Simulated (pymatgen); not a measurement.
# Diffraction lines of Bi₂S₂O

Bi₂S₂O is tetragonal, space group P4/nmm (No. 129). This is a computed pattern, not a measured one: kinematic X-ray intensities for Cu Kα radiation (1.5418 Å) from 10° to 70°, with the atoms at rest and neutral spherical atoms. Lines under 1 % of the strongest are left out.

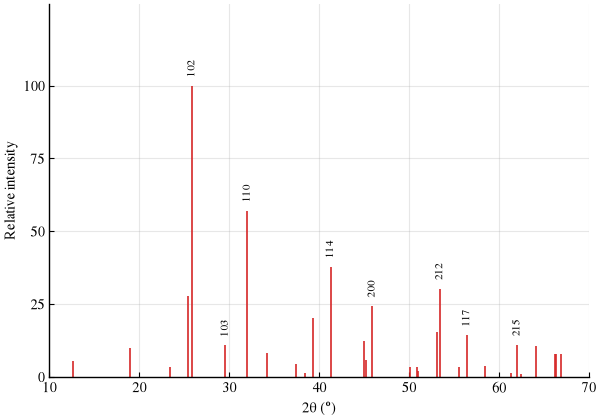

**What d belongs to the highest line, at 2θ = 25.86°?** d = λ / (2 sin θ) = 1.5418 / (2 × sin 12.930°) = 3.445 Å; the planes are (102).

**Where would the line at 25.36° stand with Co Kα radiation (1.79026 Å)?** The spacing stays at 3.513 Å, so sin θ = 1.79026 / (2 × 3.513) = 0.2548 and 2θ = 29.5°.

**(110) stands at 32.01° and (004) at 25.36°. What are a and c of this tetragonal cell?** (110) gives a = d√(h² + k²) = 2.796 × 1.414 = 3.95 Å; (004) gives c = 4d = 4 × 3.513 = 14.05 Å.

The run (pymatgen, X-ray powder pattern, Bi2S2O) took 1.3 s on 1 thread of Arm Neoverse V2, shared host.
